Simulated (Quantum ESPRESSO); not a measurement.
**Fe: 6 runs along one coordinate**

System: Fe (Im-3m, 1 atom in the cell).
Method: Kohn-Sham DFT of a periodic cell, SCAN, SG15 PBE 1.2, spin-polarised (Quantum ESPRESSO 7.5).

The 6 runs differ only in the geometry, by an even scaling of the cell at fixed fractional positions. The structure derives from an entry of the Crystallography Open Database.

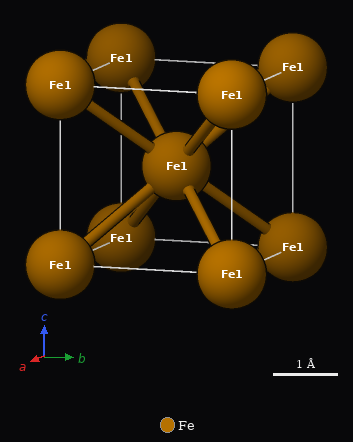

Figure 1. The structure of run 4 (ball-and-stick view of the cell 2 times as large as that of the calculation, set on its symmetry axes, seen slightly off an axis; atoms are numbered from 1 in the order of the input).

**Input of run 4**
```
&CONTROL
  calculation = 'scf'
  prefix = 'pwscf'
  outdir = './tmp'
  pseudo_dir = './pseudo'
  tprnfor = .true.
  disk_io = 'nowf'
/
&SYSTEM
  ibrav = 0
  nat = 1
  ntyp = 1
  ecutwfc = 70
  nbnd = 17
  input_dft = 'scan'
  occupations = 'smearing'
  smearing = 'fd'
  degauss = 0.00367493
  nspin = 2
  starting_magnetization(1) = 0.1875
  nosym = .true.
  nr1 = 32
  nr2 = 32
  nr3 = 32
/
&ELECTRONS
  conv_thr = 1d-08
  electron_maxstep = 120
  mixing_beta = 0.3
/
ATOMIC_SPECIES
Fe    55.8450 Fe_ONCV_PBE-1.2.upf
CELL_PARAMETERS angstrom
  -1.4430000000    1.4430000000    1.4430000000
   1.4430000000   -1.4430000000    1.4430000000
   1.4430000000    1.4430000000   -1.4430000000
ATOMIC_POSITIONS crystal
Fe     0.0000000000    0.0000000000    0.0000000000
K_POINTS automatic
10 10 10 0 0 0
```

Command:
```bash
OMP_NUM_THREADS=1 mpirun -n 2 pw.x -nk 2 -in pw.in > pw.out
```

Run 2 differs from it as follows:
```diff
-  -1.4430000000    1.4430000000    1.4430000000
-   1.4430000000   -1.4430000000    1.4430000000
-   1.4430000000    1.4430000000   -1.4430000000
+  -1.4234976093    1.4234976093    1.4234976093
+   1.4234976093   -1.4234976093    1.4234976093
+   1.4234976093    1.4234976093   -1.4234976093
```

**Results, with one run withheld**

| run | volume per atom (Å³) | free energy per atom, from the lowest run given (meV) |
| --- | --- | --- |
| 1 | 11.298 | 30.81 |
| 2 | 11.538 | ? |
| 3 | 11.778 | 3.34 |
| 4 | 12.019 | 0.00 |
| 5 | 12.259 | 2.80 |
| 6 | 12.499 | 11.11 |

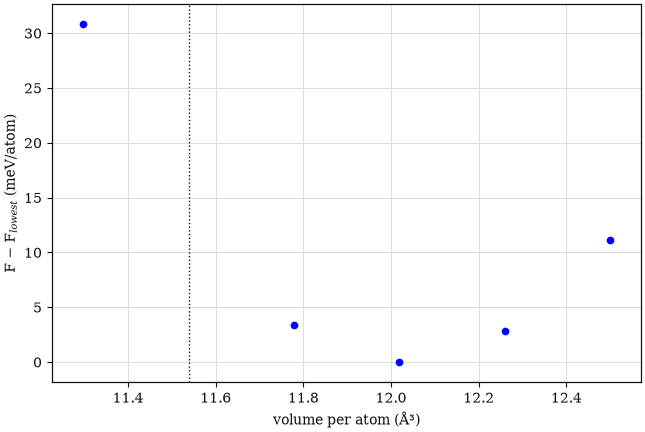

Figure 2. Free energy per atom of the runs given; the dotted line marks run 2.

Fit the runs given and predict run 2.

A cubic polynomial in V^(−2/3) (the Birch–Murnaghan form), fitted to the 5 runs given, misses them by at most 0.01 meV per atom. With x = V^(−2/3) − 0.19123 Å⁻², it reads F = 0.24443 + 672.15 x + 4.7179e+05 x² − 2.0628e+05 x³ (meV per atom). At run 2 it gives 13.38 meV per atom, and the run itself gives 13.46. The fit has its minimum at 12.025 Å³ per atom, where V d²F/dV² gives 203 GPa: the bulk modulus at this level, since symmetry fixes the shape and the positions.

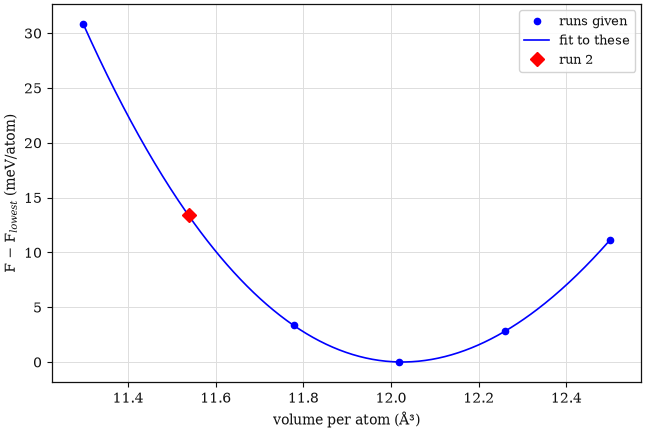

Figure 3. The fit and the withheld run.

**Some lines of the output (run 2)**
```
[...]
     total energy              =    -236.66149646 Ry
     total energy              =    -236.66579532 Ry
     total energy              =    -236.66748979 Ry
     total energy              =    -236.66775825 Ry
     total energy              =    -236.66801151 Ry
     total energy              =    -236.66811517 Ry
     total energy              =    -236.66813284 Ry
     total energy              =    -236.66814636 Ry
     total energy              =    -236.66814715 Ry
     total energy              =    -236.66815066 Ry
     total energy              =    -236.66815072 Ry
     the Fermi energy is    18.9614 ev
!    total energy              =    -236.66815076 Ry
     The total energy is F=E-TS. E is the sum of the following terms:
```

Notes: Further notes kept with the run: potentials made for another functional. Points of doubt noted for this run: coarse mesh; potentials made for another functional.

Time and hardware: 6 timed runs behind this (SCAN single point) took 9.7 to 11 min of wall time each (median 10 min), on 2 MPI ranks of AMD EPYC 7R43 (Zen 3). The hosts were shared, so the times are rough.
